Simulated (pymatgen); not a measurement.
# Diffraction lines of Ga

Ga is orthorhombic, space group Cmce (No. 64). The X-ray powder pattern was calculated from the crystal structure from 5° to 40° for Cu Kα₁ radiation (1.5406 Å) (kinematic theory, neutral, spherical atoms, the atoms at rest). Lines under 0.5 % of the strongest are left out.

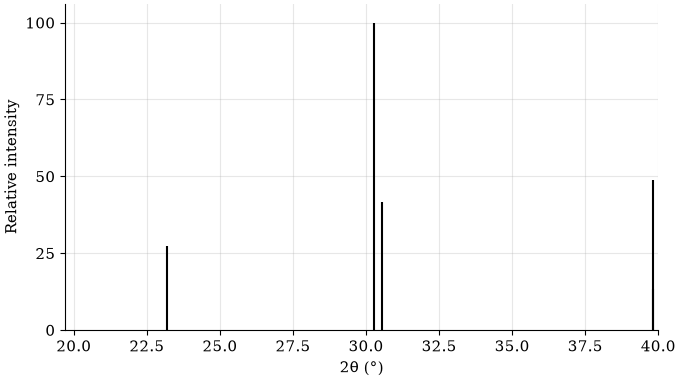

## Exercises

1. Where would the line at 23.20° stand with Co Kα radiation (1.79026 Å)?
2. Which spacing of lattice planes gives the strongest line?

## Answers

1. The spacing stays at 3.830 Å, so sin θ = 1.79026 / (2 × 3.830) = 0.2337 and 2θ = 27.0°.
2. d = λ / (2 sin θ) = 1.5406 / (2 × sin 15.130°) = 2.951 Å; the planes are (111).

Measured cost: 2.2 s on 1 thread of Arm Neoverse N1, shared host (pymatgen, X-ray powder pattern, Ga).
